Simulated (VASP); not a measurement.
# NbAs2: structure and properties in VASP, part 2 of 7

What structure and properties does r2SCAN + rVV10 give NbAs2, and how near are they to the measured ones? The start is a cell from a database of measured crystal structures.

VASP 6.6.1, plane waves and PAW; the level of theory is named at each step.

So far: Starting point; Relaxing cell and atoms (r2SCAN + rVV10).

The database entry behind the starting cell differs from later determinations by our own check (b about 0.4 % long), so it need not match the best structure at ambient conditions.

### 2. Relaxing cell and atoms (r2SCAN + rVV10) (continued)

Level of this step: r2SCAN with rVV10; plane waves and PAW (Nb_sv, As) (VASP).

Relaxation path:

| step | energy less that of the first step (eV) | largest force (eV/Å) | pressure (GPa) | volume (Å³) |
| --- | --- | --- | --- | --- |
| 1 | 0.0000 | 0.1421 | 0.08 | 108.06 |
| 2 | -0.0020 | 0.0694 | 0.04 | 108.20 |
| 3 | -0.0023 | 0.0393 | 0.00 | 108.28 |
| 4 | -0.0026 | 0.0197 | -0.01 | 108.32 |
| 5 | -0.0026 | 0.0204 | -0.01 | 108.32 |
| 6 | -0.0027 | 0.0165 | 0.01 | 108.31 |
| 7 | -0.0027 | 0.0177 | 0.02 | 108.31 |
| 8 | -0.0027 | 0.0038 | -0.03 | 108.34 |

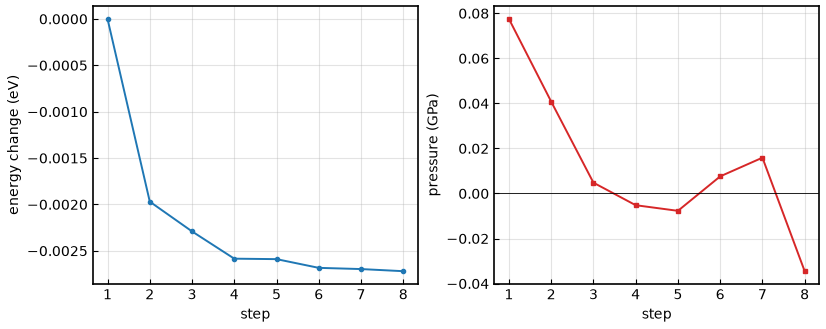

Energy and pressure along the relaxation.

| cell as run | before | after | change |
| --- | --- | --- | --- |
| a (Å) | 4.982 | 4.980 | -0.0 % |
| b (Å) | 4.982 | 4.980 | -0.0 % |
| c (Å) | 7.799 | 7.815 | +0.2 % |
| α (°) | 117.50 | 117.55 | +0.0 % |
| β (°) | 117.50 | 117.55 | +0.0 % |
| γ (°) | 39.85 | 39.94 | +0.2 % |
| volume (Å³/atom) | 18.01 | 18.06 | +0.3 % |

The atoms that moved most (Å, as changes of fractional coordinates times the final cell):

| atom | dx | dy | dz | length |
| --- | --- | --- | --- | --- |
| As4 | -0.004 | 0.000 | 0.015 | 0.016 |
| As3 | 0.004 | 0.000 | -0.015 | 0.016 |

Final coordinates:

```xyz
6
Lattice="4.6810 -1.7011 -0.0062 4.6810 1.7011 -0.0062 -3.8374 0.0000 6.8079" Properties=species:S:1:pos:R:3 pbc="T T T"
Nb    0.7202    0.0000    1.3363
Nb    4.8043    0.0000    5.4593
As    3.3880    0.0000    0.7175
As    2.1366    0.0000    6.0781
As    6.2379    0.0000    3.2000
As   -0.7134    0.0000    3.5956
```

This step gave:

```yaml
electrons: 46
bands: 29
irreducible_k_points: 34
symmetry_operations: 4
free_energy_toten: -111.4429 eV
energy_at_zero_smearing: -111.4422 eV
fermi_energy: 8.089 eV
pressure: -0.03450 GPa
scf_cycles_over_all_ionic_steps: 47
```

It ends with a largest force of 0.004 eV/Å and a pressure of -0.03 GPa. The volume lies +0.3 % from that of the database's start.

### 3. Density, ELF and potential (r2SCAN + rVV10)

A single point on the relaxed cell gives a clean self-consistent state, with density, ELF and potential written out.

INCAR reads:

```
SYSTEM = NbAs2
PREC = Accurate
ENCUT = 400
EDIFF = 1E-06
NELM = 100
ISMEAR = 0
SIGMA = 0.05
LREAL = .FALSE.
ALGO = Normal
METAGGA = R2SCAN
LUSE_VDW = .TRUE.
IVDW_NL = 2
BPARAM = 11.95
CPARAM = 0.0093
LASPH = .TRUE.
NBANDS = 29
LORBIT = 11
LWAVE = .FALSE.
LCHARG = .TRUE.
ISIF = 2
LELF = .TRUE.
LVHAR = .TRUE.
```

POSCAR reads:

```
NbAs2
1.0
    4.6809523374     -1.7011374916     -0.0061654394
    4.6809523374      1.7011374916     -0.0061654394
   -3.8373693139      0.0000000000      6.8079391308
Nb As
2 4
Direct
    0.1575027199      0.1575027199      0.1965739402
    0.8424972801      0.8424972801      0.8034260598
    0.4053917788      0.4053917788      0.1061321496
    0.5946082212      0.5946082212      0.8938678504
    0.8596096323      0.8596096323      0.4715969681
    0.1403903677      0.1403903677      0.5284030319
```

KPOINTS reads:

```
Automatic mesh
0
Gamma
6 6 3
0 0 0
```

The projector-augmented-wave data sets are Nb_sv and As (PBE family, release 64).

On the command line:

```
$ mpirun -np 4 vasp_std
```

Log:

```text
[banner, memory and clock lines left out]
running    4 mpi-ranks, on    1 nodes
 distrk:  each k-point on    4 cores,    1 groups
 distr:  one band on    1 cores,    4 groups

 POSCAR found type information on POSCAR NbAs
 POSCAR found :  2 types and       6 ions
 [... a notice as in an earlier step ...]

 [... a notice as in an earlier step ...]

 LDA part: xc-table for (None), standard interpolation
|                                                                             |
|           W    W    AA    RRRRR   N    N  II  N    N   GGGG   !!!           |
|           W    W   A  A   R    R  NN   N  II  NN   N  G    G  !!!           |
|           W    W  A    A  R    R  N N  N  II  N N  N  G       !!!           |
|           W WW W  AAAAAA  RRRRR   N  N N  II  N  N N  G  GGG   !            |
|           WW  WW  A    A  R   R   N   NN  II  N   NN  G    G                |
|           W    W  A    A  R    R  N    N  II  N    N   GGGG   !!!           |
|                                                                             |
|     The number of bands has been changed from the values supplied in        |
|     The orbitals not found in the WAVECAR file will be initialized with     |
|     random numbers, which is usually adequate. For correlated               |
|     calculations, however, you should redo the groundstate calculation.     |
|     I found NBANDS = 29. Now, NBANDS = 32.                                  |
|                                                                             |

 POSCAR, INCAR and KPOINTS ok, starting setup
 FFT: planning ... GRIDC
 FFT: planning ... GRID_SOFT
 FFT: planning ... GRID
 WAVECAR not read
 entering main loop
       N       E                     dE             d eps       ncg     rms          rms(c)
Total rVV10 correction in eV:      0.7577604    53.8616606
DAV:   1     0.257433387749E+03    0.25743E+03   -0.20630E+04  2208   0.115E+03
DAV:   2    -0.977855696006E+02   -0.35522E+03   -0.34181E+03  2912   0.397E+02
DAV:   3    -0.124729318455E+03   -0.26944E+02   -0.26411E+02  3536   0.833E+01
DAV:   4    -0.127609117552E+03   -0.28798E+01   -0.28620E+01  3576   0.236E+01
DAV:   5    -0.127679774899E+03   -0.70657E-01   -0.70635E-01  3280   0.359E+00    0.151E+01
Total rVV10 correction in eV:      0.7394381    53.8616607
DAV:   6    -0.111331213361E+03    0.16349E+02   -0.97820E+00  3624   0.249E+01    0.381E+00
Total rVV10 correction in eV:      0.7376635    53.8616607
DAV:   7    -0.111407360292E+03   -0.76147E-01   -0.42652E-01  2872   0.383E+00    0.235E+00
Total rVV10 correction in eV:      0.7378228    53.8616607
DAV:   8    -0.111439700727E+03   -0.32340E-01   -0.12066E-01  3064   0.243E+00    0.610E-01
Total rVV10 correction in eV:      0.7390724    53.8616607
DAV:   9    -0.111442545495E+03   -0.28448E-02   -0.17926E-02  3688   0.807E-01    0.285E-01
Total rVV10 correction in eV:      0.7396388    53.8616607
DAV:  10    -0.111442914325E+03   -0.36883E-03   -0.20238E-03  2776   0.242E-01    0.143E-01
Total rVV10 correction in eV:      0.7401326    53.8616607
DAV:  11    -0.111443192955E+03   -0.27863E-03   -0.49023E-04  3112   0.146E-01    0.510E-02
Total rVV10 correction in eV:      0.7402126    53.8616607
DAV:  12    -0.111443195692E+03   -0.27370E-05   -0.49490E-05  3328   0.446E-02    0.118E-02
Total rVV10 correction in eV:      0.7402504    53.8616607
DAV:  13    -0.111443198211E+03   -0.25196E-05   -0.59840E-06  2752   0.191E-02    0.419E-03
Total rVV10 correction in eV:      0.7402486    53.8616607
DAV:  14    -0.111443197585E+03    0.62596E-06   -0.61725E-07  1864   0.512E-03
Total rVV10 correction in eV:      0.7402521    53.8616607
Total rVV10 correction in eV:      0.7402518    53.8616607
   1 F= -.11144320E+03 E0= -.11144251E+03  d E =-.137101E-02
```

It took 78 s on 4 MPI ranks of Intel Xeon Platinum 8488C (Sapphire Rapids), shared host; peak memory 0.91 GiB.

OUTCAR, selected parts (step 3):

```text
  LATTYP: Found a base centered monoclinic cell.
 ALAT       =     9.3619127955
 B/A-ratio  =     0.3634166497
 C/A-ratio  =     0.8347599308
 COS(beta)  =    -0.4921762905

The static configuration has the point symmetry C_2h.

 Found     34 irreducible k-points:

   k-points           NKPTS =     34   k-points in BZ     NKDIM =     34   number of bands    NBANDS=     32

   ENCUT  =  400.0 eV  29.40 Ry    5.42 a.u.   8.12  8.12 12.74*2*pi/ulx,y,z

   NELECT =      46.0000    total number of electrons

 E-fermi :   8.0890

 k-point     1 :       0.0000    0.0000    0.0000
  band No.  band energies     occupation
    ...
     19       6.2209      2.00000
     20       6.2783      2.00000
     21       6.9552      2.00000
     22       7.1350      2.00000
     23       7.8370      2.00000
     24       8.9751      0.00000
     25       9.4930      0.00000
     26      10.0461      0.00000
     27      11.0625      0.00000
     28      11.3223      0.00000
    ...

 k-point     2 :       0.1667   -0.0000    0.0000
  band No.  band energies     occupation
    ...
     19       5.8845      2.00000
     20       6.1641      2.00000
     21       6.5245      2.00000
     22       6.7189      2.00000
     23       7.6206      2.00000
     24       9.2318      0.00000
     25       9.3498      0.00000
     26      10.1550      0.00000
     27      10.5809      0.00000
     28      11.1831      0.00000
    ...

  Total       -0.0350111     -0.0188144     -0.0225258      0.0000000      0.0000000      0.0133070
  in kB       -0.5177490     -0.2782297     -0.3331154      0.0000000      0.0000000      0.1967860
  external PRESSURE =      -0.3763647 kB  Pullay stress =       0.0000000 kB

 POSITION                                       TOTAL-FORCE (eV/Angst)
 -----------------------------------------------------------------------------------
      0.72020      0.00000      1.33632        -0.000343      0.000000     -0.002624
      4.80434      0.00000      5.45929         0.000343      0.000000      0.002624
      3.38797      0.00000      0.71754        -0.001917      0.000000     -0.003213
      2.13656      0.00000      6.07807         0.001917      0.000000      0.003213
      6.23789      0.00000      3.20000        -0.003731      0.000000     -0.001710
     -0.71336      0.00000      3.59560         0.003731      0.000000      0.001710
 -----------------------------------------------------------------------------------
    total drift:                                0.000000     -0.000000     -0.000000

  FREE ENERGIE OF THE ION-ELECTRON SYSTEM (eV)
  ---------------------------------------------------
  free  energy   TOTEN  =      -111.4431975853 eV

  energy  without entropy=     -111.4418265724  energy(sigma->0) =     -111.44251208

 total charge
# of ion       s       p       d       tot
------------------------------------------
    1        2.154   6.021   2.437  10.613
    2        2.154   6.021   2.437  10.613
    3        1.227   1.562   0.058   2.847
    4        1.227   1.562   0.058   2.847
    5        1.236   1.531   0.065   2.832
    6        1.236   1.531   0.065   2.832
--------------------------------------------------
tot          9.234  18.230   5.121  32.584

[... 3 parts as in an earlier step ...]

[... 7 further parts left out ...]
```

Numbers from this step:

- SCF cycles: 14
- bands: 32
- free energy (TOTEN): -111.4432 eV
- energy at zero smearing: -111.4425 eV
- pressure: -0.03764 GPa

Valence electrons inside each PAW sphere by angular momentum. Sphere charges, by row:

| atom | s (e) | p (e) | d (e) | tot (e) |
| --- | --- | --- | --- | --- |
| Nb1 | 2.154 | 6.021 | 2.437 | 10.61 |
| Nb2 | 2.154 | 6.021 | 2.437 | 10.61 |
| As3 | 1.227 | 1.562 | 0.058 | 2.847 |
| As4 | 1.227 | 1.562 | 0.058 | 2.847 |
| As5 | 1.236 | 1.531 | 0.065 | 2.832 |
| As6 | 1.236 | 1.531 | 0.065 | 2.832 |

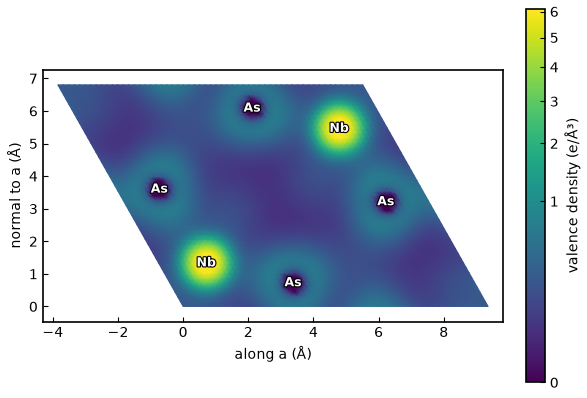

Valence density in the ac plane of the conventional cell at fractional y = 0.000, with atoms of Nb and As within 0.2 Å of it. It is the smooth field of the valence electrons, not physical close to the nuclei. The colour scale is stretched toward low values.

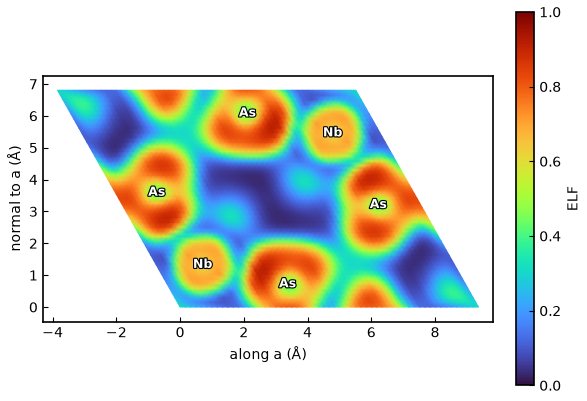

ELF in the ac plane of the conventional cell at fractional y = 0.000, with atoms of Nb and As within 0.2 Å of it. It is the smooth field of the valence electrons, not physical close to the nuclei.

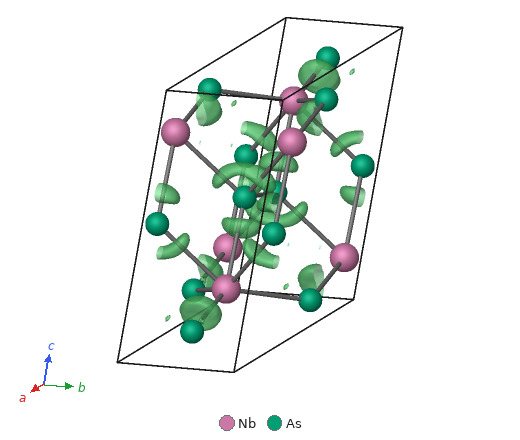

Surface of ELF = 0.84.

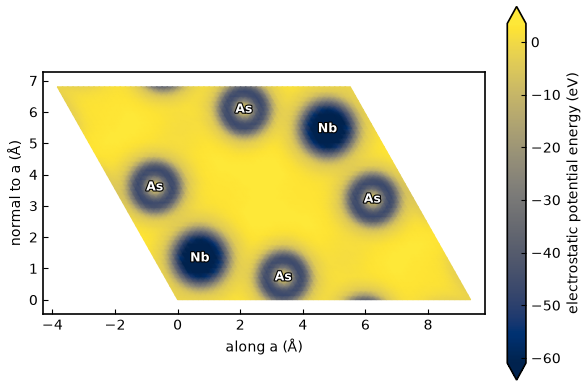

Electrostatic potential energy in the ac plane of the conventional cell at fractional y = 0.000, with atoms of Nb and As within 0.2 Å of it. With pseudopotentials it is smooth inside the atoms' cores, unlike the true potential.

In this run the pressure is -0.04 GPa, small enough to go on.

(Part 2 of 7 ends here.)

[Lines on the potential files, build, host, timing and source positions are cut from VASP's logs without a mark.]

[Logs are printed without paths, hosts, clocks, repeated set-up lines and the standing remarks that a program may print on its own settings, such as how far it seeks lower states.]

[Hosts, paths, dates, database ids (printed as entryN), source tags and the programs' standing remarks are cut or masked in the printed files.]

[A measured line is paired with the nearest computed mode of its activity, which favours agreement.]

[In band tables of VASP the shares of atoms and orbitals are scaled to a sum of 1 inside the atoms' spheres.]
